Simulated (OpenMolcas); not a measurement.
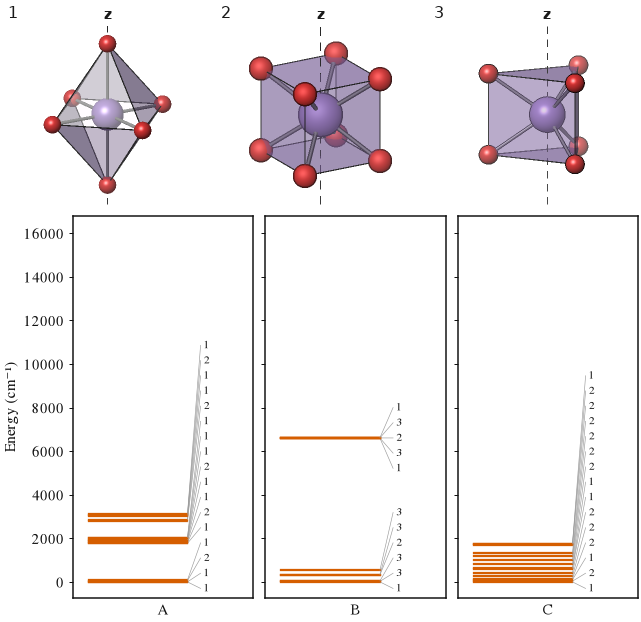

Mn³⁺ (3d⁴) among point charges in three arrangements (top) and its lowest levels in each (bottom, numbers are degeneracies). Level of the calculation: state-averaged CASSCF, active space 4 electrons in the shell 3d, basis ANO-RCC-VDZP, DKH2 scalar Hamiltonian, spin-orbit coupling by RASSI with atomic mean-field integrals (OpenMolcas).

(1) 6 point charges of −1 e at 2.01 Å, arranged as: tetragonal octahedron (D4h), axial distortion 1.13
(2) 8 point charges of −1.6 e at 1.67 Å, arranged as: cube (Oh)
(3) 6 point charges of −1 e at 1.96 Å, arranged as: trigonal prism (D3h), axial distortion 1.12

> Match the level schemes to the arrangements.

A is (1). The ground level is A₁, non-degenerate, 100 % from states of spin multiplicity 5. The next level lies only 0.53 cm⁻¹ higher, so the two form a quasi-doublet; the first real gap is 61 cm⁻¹. B is (2). The ground level is A₁, non-degenerate, 100 % from states of spin multiplicity 5. The next level lies at 24 cm⁻¹ (T₁). C is (3). The ground level is A₁, non-degenerate, 100 % from states of spin multiplicity 5. The next level lies at 34 cm⁻¹ (E).

Known limits: point charges lack covalency, field too small at true ligand charges; small active space favours high spin, ground spin may be wrong.

Run times: 3 timed runs behind this needed 22 to 24 s of wall time each, on one thread of Arm Neoverse V1. Launch command: `OMP_NUM_THREADS=1 MOLCAS_MEM=1689 MOLCAS_PROJECT=a pymolcas a.inp > a.log`. The hosts were shared with other jobs, which can slow a run.
